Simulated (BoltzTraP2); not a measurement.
# ZnCdS₂: the thermopower peaks and the band gap

ZnCdS₂ in the tetragonal space group P4̄m2; a = 3.928 Å and c = 5.654 Å. Bands from the unnamed code with LDA, interpolated and summed by BoltzTraP2 with a constant relaxation time.

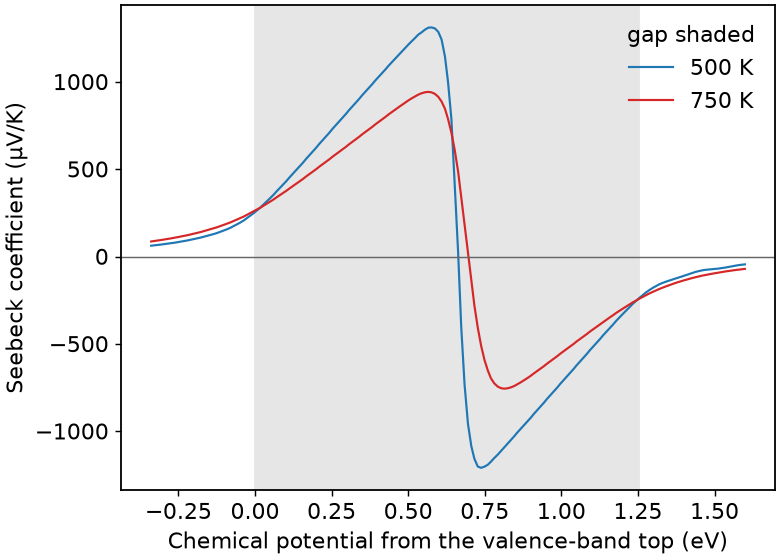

At 500 K S reaches 1312 µV/K on the hole side of the gap and −1210 µV/K on the electron side. It passes through zero at 0.66 eV, where the parts of holes and electrons cancel, close to the middle of the gap. The rule of Goldsmid and Sharp, E_g ≈ 2e|S|T at the largest |S|, gives 1.31 eV; the gap of these bands is 1.25 eV. LDA tends to make gaps too small, and the peaks with them. Spin–orbit coupling is left out; it would split the bands at the edges, which can change the curves for holes most. The run says nothing on whether this crystal structure is the stable one.

Values given without a source come from calculations.

Wall times in the study that this comes from, which may hold more runs than are used here (LDA, ZnCdS2, 4 atoms), all on 2 threads of Arm Neoverse V2, shared host:

| program | run | k-mesh | cutoff | dense mesh | wall time |
| --- | --- | --- | --- | --- | --- |
| unnamed code | SCF | 8×8×6 | 420 eV | – | 7.7 s |
| unnamed code | SCF, dense-mesh levels and bands, from a saved state | 8×8×6 | 420 eV | 14×14×10 | 31 s |
| BoltzTraP2 | BoltzTraP2 interpolation and integration | – | – | 14×14×10 | 4 s |
